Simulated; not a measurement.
**Single-point calculation, with input and output: Ta$_{3}$N**

- system: Ta$_{3}$N (slab, 4 atoms in the cell)
- method: DFT, PBE, dispersion d3bj, plane waves, PAW, PAW set soft_1, no spin polarisation

The structure derives from an entry of the Crystallography Open Database. Figures and captions count atoms from 1; the log counts them from 0 in places.

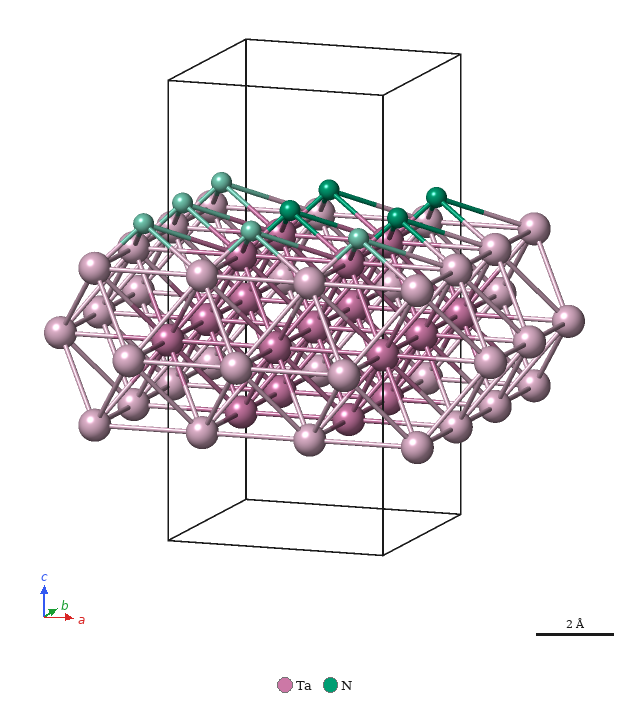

Figure 1. The structure as given in the input (ball-and-stick view of the 2 × 2 repeat of the cell, with the vacuum cut short, seen slightly off an axis; neighbours outside the cell are drawn fainter). An atom can appear more than once, as a periodic image.

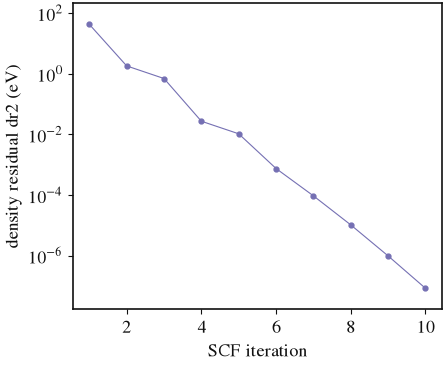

Figure 2. Convergence of the self-consistent field: density residual dr2 against the SCF iteration. The residual falls at every step.

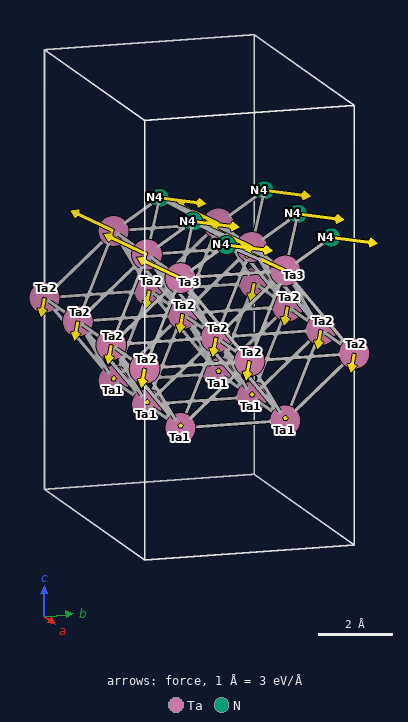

Figure 3. Forces on the atoms as yellow arrows (ball-and-stick view of the 3 × 2 repeat of the cell, with the vacuum cut short, seen slightly off an axis; atoms are numbered from 1 in the order of the input). The largest act on N4 (4.42 eV/Å); Ta3 (4.33 eV/Å); Ta2 (1.83 eV/Å). The geometry is not a stationary point of this energy.

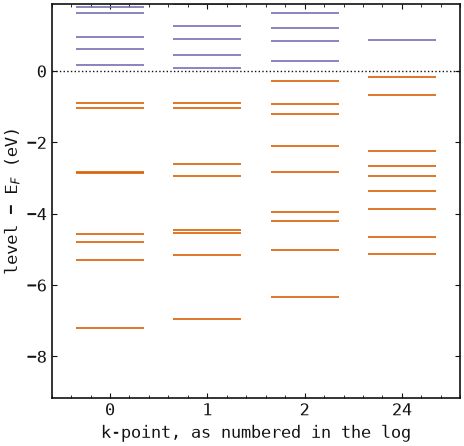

Figure 4. Kohn–Sham levels near the Fermi level (dotted) at the few k-points that the log prints; levels within 0.02 eV of each other stand side by side. The system is metallic on the full mesh.

The input that produced these results follows, with the program's output.

**Input file**
```yaml
crystal:
  lattice:
    - [2.9861803526, 0.0, 0.0]
    - [0.0, 2.9861803526, 0.0]
    - [0.0, 0.0, 19.6753827707]
  atoms:
    - { symbol: Ta, position: [0.5, 0.5, 0.2032997297] }
    - { symbol: Ta, position: [0.0, 0.0, 0.3094166866] }
    - { symbol: Ta, position: [0.5, 0.5, 0.415513277] }
    - { symbol: "N", position: [0.8333333333, 0.8333333333, 0.4699424611] }
kpoints:
  mp_grid: { grid: [9, 9, 1] }
hamiltonian:
  xc: pbe
  pseudopotentials: { kind: paw, paw: { folder: soft_1 } }
  dispersion: d3bj
scf:
  occupations: { method: gaussian, width: 0.1 }
output:
  forces: true
  eigenvalues: true
efield:
  axis: 3
  dipole_correction: true
  ramp_width: 0.04
```

Run as:
```bash
dft run input.yaml --threads 1 --pin off --max-ram 3072MiB --backend cpu --events-out ev --progress --plain --runs-dir out
```

**Log**
```
Engine: dft, aarch64-unknown-linux-gnu
Pseudopotentials: kind: paw
Pseudopotential: Ta, paw, valence charge 13, recommended cutoff 420 eV (normal), [file]
Pseudopotential: N, paw, valence charge 5, recommended cutoff 420 eV (normal), [file]
Functional definition: PBE
  parameter kappa = 0.804
  parameter beta = 0.06672455060314922
  exchange = pbe_x(kappa = kappa, mu = beta*pi^2/3)
  correlation = pbe_c(beta = beta)
Crystal: 4 atoms, lattice volume = 175.451 Å³
Basis set: ecut = 420 eV, 3317 PW (Γ), exchange–correlation on 40×40×270 points (8 copies of the dense FFT grid, shifted against one another)
Bands: 27, of which v1, the nominal top of the filled ones, is band 22 counted from 1 (21 counted from 0)
Symmetry: 2 space group operations
Space group: Cm (ITA 8), of the structure as read, at distance tolerance 5.6e-5 Å
k-points: 25 of 81 (time reversal used)
Non-local potential: Ta, projectors of the file, l = 0: 3, l = 1: 2, l = 2: 2, l = 3: 1
Non-local potential: N, projectors of the file, l = 0: 2, l = 1: 2, l = 2: 1
PAW form: soft (Blöchl's): semilocal exchange-correlation on the pseudo side does not see the compensation charge
PAW one-centre angular grid: Ta, 590 points (default); XC on 64 Gauss nodes
PAW one-centre angular grid: N, 110 points (default); XC on 64 Gauss nodes
Initial density: superposition of atomic densities (neutral atoms: chi_scale 0, normalization atom)
Initial wavefunctions: pseudopotential atomic-orbital guess
Functional: x = pbe(κ = 0.804, μ = 0.2195149727645171), c = pbe(β = 0.06672455060314922)
SCF iter   1: F=—  HF=-30186.011721 eV  |F-HF|=—  |Δ(HF+E_count)|=         —  Δρ=7.52e-2  dr2=4.19e1  ethr=3.10e-3  p=-0.000 e·Å  D=-2.20e-6 V/Å  ΔV_dip=0.00 eV  dr2_dipole=1.45e1  V_vac-E_F(+/−)=6.88/6.87 eV  ⟨swp⟩=7.9  Hψ=3554  notcnv=0
efield: sawtooth ramp at fractional position 0.8166 (placed from the atoms, in the widest stretch of the axis that holds none; the zero of the levels goes with the place), width 0.0400; the density the first Hamiltonian is built on has a dipole p = -0.000 e·Å; the dipole correction subtracts the counter field D = -2.20e-6 V/Å, which shifts the + side's vacuum level by +0.00 eV against the − side's; the planar-averaged density in the ramp window peaks in size at 5.4e-6 e/Å³
preconditioner: auto → LDOS  [metal: Δε(μ)=0.013 eV  Ē_g=6.160 eV  σ=0.100 eV  W_gap=0.07  n_scr=24 (ndim 8)  ℏωp=12.5 eV  f_vac=0.546  D(μ)=6.28/eV (n_scr^D=50)  β→1.0]
SCF iter   2: F=—  HF=-30182.243874 eV  |F-HF|=—  |Δ(HF+E_count)|=    3.77e0  Δρ=3.20e-2  dr2=1.79e0  ethr=3.10e-3  p=-0.096 e·Å  D=-9.93e-2 V/Å  ΔV_dip=1.95 eV  dr2_dipole=1.38e-1  V_vac-E_F(+/−)=5.68/3.73 eV  ⟨swp⟩=3.4  Hψ=1862  notcnv=0  defer=2
SCF iter   3: F=—  HF=-30182.347630 eV  |F-HF|=—  |Δ(HF+E_count)|=   1.04e-1  Δρ=9.70e-3  dr2=6.88e-1  ethr=3.10e-3  p=-0.086 e·Å  D=-8.87e-2 V/Å  ΔV_dip=1.75 eV  dr2_dipole=1.04e-1  V_vac-E_F(+/−)=6.34/4.60 eV  ⟨swp⟩=3.0  Hψ=1508  notcnv=0  defer=7
SCF iter   4: F=—  HF=-30182.270883 eV  |F-HF|=—  |Δ(HF+E_count)|=   7.67e-2  Δρ=3.17e-3  dr2=2.70e-2  ethr=1.56e-3  p=-0.079 e·Å  D=-8.20e-2 V/Å  ΔV_dip=1.61 eV  dr2_dipole=3.67e-3  V_vac-E_F(+/−)=6.07/4.46 eV  ⟨swp⟩=2.6  Hψ=1091  notcnv=0  defer=7
SCF iter   5: F=—  HF=-30182.276376 eV  |F-HF|=—  |Δ(HF+E_count)|=   5.49e-3  Δρ=1.38e-3  dr2=1.04e-2  ethr=6.14e-5  p=-0.083 e·Å  D=-8.52e-2 V/Å  ΔV_dip=1.68 eV  dr2_dipole=1.47e-3  V_vac-E_F(+/−)=6.12/4.44 eV  ⟨swp⟩=3.1  Hψ=1339  notcnv=0  defer=7
SCF iter   6: F=—  HF=-30182.275416 eV  |F-HF|=—  |Δ(HF+E_count)|=   9.60e-4  Δρ=4.73e-4  dr2=7.47e-4  ethr=2.37e-5  p=-0.080 e·Å  D=-8.27e-2 V/Å  ΔV_dip=1.63 eV  dr2_dipole=6.22e-5  V_vac-E_F(+/−)=6.04/4.42 eV  ⟨swp⟩=2.0  Hψ=849  notcnv=0  defer=7
SCF iter   7: F=—  HF=-30182.275407 eV  |F-HF|=—  |Δ(HF+E_count)|=   8.23e-6  Δρ=1.43e-4  dr2=9.41e-5  ethr=1.70e-6  p=-0.082 e·Å  D=-8.42e-2 V/Å  ΔV_dip=1.66 eV  dr2_dipole=5.94e-6  V_vac-E_F(+/−)=6.05/4.39 eV  ⟨swp⟩=2.2  Hψ=967  notcnv=0  defer=7
SCF iter   8: F=—  HF=-30182.275508 eV  |F-HF|=—  |Δ(HF+E_count)|=   1.00e-4  Δρ=5.00e-5  dr2=1.04e-5  ethr=2.14e-7  p=-0.082 e·Å  D=-8.47e-2 V/Å  ΔV_dip=1.67 eV  dr2_dipole=3.40e-6  V_vac-E_F(+/−)=6.05/4.38 eV  ⟨swp⟩=2.1  Hψ=926  notcnv=0  defer=7
SCF iter   9: F=—  HF=-30182.275508 eV  |F-HF|=—  |Δ(HF+E_count)|=   5.47e-7  Δρ=1.56e-5  dr2=9.89e-7  ethr=2.36e-8  p=-0.083 e·Å  D=-8.52e-2 V/Å  ΔV_dip=1.68 eV  dr2_dipole=6.65e-8  V_vac-E_F(+/−)=6.05/4.37 eV  ⟨swp⟩=2.2  Hψ=979  notcnv=0  defer=7
SCF iter  10: F=-30182.275509 eV  HF=-30182.275509 eV  |F-HF|=6.53e-8  |Δ(HF+E_count)|=   5.37e-7  Δρ=5.79e-6  dr2=8.48e-8  ethr=2.27e-10  p=-0.083 e·Å  D=-8.53e-2 V/Å  ΔV_dip=1.68 eV  dr2_dipole=2.94e-9  V_vac-E_F(+/−)=6.05/4.37 eV  ⟨swp⟩=9.0  Hψ=4132  notcnv=0
SCF 1 converged in 10 iterations: F = -30182.275509 eV  dr2 = 8.48e-8
  greatest PAW one-centre occupation: 0.999 electrons in one spin orbital (limit 2), on the Ta atom at site 1 (counted from 0), in its partial waves of l = 0
SCF converged after 10 iterations
Free energy (F): -30182.275509 eV
Harris-Foulkes:  -30182.275509 eV  (|F-HF|=6.53e-8)
Internal energy: -30182.262625 eV  (E = F + TS)
E sigma→0 (E₀):  -30182.269067 eV
Entropy (-TS):   -0.012884 eV (-3.221 meV/atom)
Fermi energy:    2.986141 eV
Dipole field:    D = -0.085422 V/Å  (p = -0.082825 e·Å, saw-weighted, corrected)
Work function:   Φ+ = 6.0478 eV   Φ− = 4.3670 eV
Levels:          The Fermi level and band energies are counted from a zero that moves with the ramp; work functions are not
--- Per-component energies (eV) ---
  E_band       = -976.034828
  E_kinetic    = 1298.228404
  E_local      = -29831.932477  (includes V_loc(G=0)·N_el)
  E_nonlocal   = 3.770489
  E_hartree    = 14326.325347
  E_xc         = -1018.242797
  E_vxc        = -769.408771  (∫ρ·V_xc dr)
  E_paw        = -25041.356358  (= ΣΔE_a)
  E_vpaw       = -328.674694  (= ΣTr[D̂ρ^β])
  E_aug_tail   = 0.001119  (compensation charges beyond the density's cutoff)
  E_efield     = 0.003538  (sawtooth field / dipole correction)
  E_vefield    = -0.656184  (∫n·V_field dr)
  E_ewald      = 10082.277983
  E_disp       = -1.337872  (pairwise vdW)
  E_smearing   = -0.012884  (= −TS)
  E_closure    = -0.000000  (closes the sum)
  Σ components = -30182.275509   (vs F -30182.275509, Δ=0.00e0)
--- Forces (eV/Å), atoms counted from 1 ---
  atom   1  Ta     0.03302153     0.03302153     0.50781919
  atom   2  Ta    -0.24640528    -0.24640528    -1.79483049
  atom   3  Ta    -2.90985937    -2.90985937     1.33646835
  atom   4  N      3.12320188     3.12320188    -0.04963321
  max |Σ_I F_I| component: 1.76e-4 eV/Å
--- Band table (eV; the first three rows and the last of 25) ---
  k-point 0: bands = ["-65.2017", "-65.0946", "-64.8081", "-31.9293", "-31.7543", "-31.5655", "-31.4411", "-31.3757", "-31.3740", "-31.1438", "-30.9933", "-30.9834", "-11.2959", "-4.2178", "-2.3050", "-1.7992", "-1.5942", "0.1261", "0.1661", "1.9566", "2.0860", "3.1523", "3.5965", "3.9288", "4.6195", "4.7821", "5.3792"]
  k-point 1: bands = ["-65.1980", "-65.0907", "-64.8054", "-31.9128", "-31.7687", "-31.6056", "-31.4613", "-31.4452", "-31.3687", "-31.1295", "-31.0438", "-30.9869", "-11.1966", "-3.9640", "-2.1777", "-1.5594", "-1.4714", "0.0315", "0.3848", "1.9455", "2.0950", "3.0668", "3.4339", "3.8795", "4.2442", "4.8619", "5.3159"]
  k-point 2: bands = ["-65.1889", "-65.0805", "-64.7984", "-31.9098", "-31.8114", "-31.7227", "-31.5972", "-31.4569", "-31.3504", "-31.1704", "-31.1189", "-30.9856", "-10.9551", "-3.3465", "-2.0271", "-1.2080", "-0.9753", "0.1514", "0.8789", "1.7943", "2.0630", "2.7164", "3.2655", "3.8189", "4.2042", "4.6272", "4.9133"]
  k-point 24: bands = ["-65.1442", "-65.0318", "-64.7577", "-32.1311", "-31.9645", "-31.8533", "-31.8481", "-31.6446", "-31.5662", "-31.3979", "-31.3819", "-31.2287", "-10.4441", "-2.1457", "-1.6725", "-0.8757", "-0.3742", "0.0428", "0.3255", "0.7436", "2.3051", "2.8286", "3.8539", "4.9245", "5.7258", "5.8441", "6.4504"]
```

**Key numbers**

- outcome: converged
- electrons treated: 44
- free energy: −30182.2755 eV
- Fermi energy: 2.986 eV
- gap on the k-point mesh: none (metallic)
- largest force (length of the vector): 4.417 eV/Å
- hardware: 1 thread of Arm Neoverse V2, 24 GiB of memory available, shared host
- wall time: 11 s
- peak memory: 0.36 GiB

Settings chosen away from the usual ones: hamiltonian.dispersion set to d3bj; basis.ecutwfc removed. Spin–orbit coupling is left out, which matters for Ta.
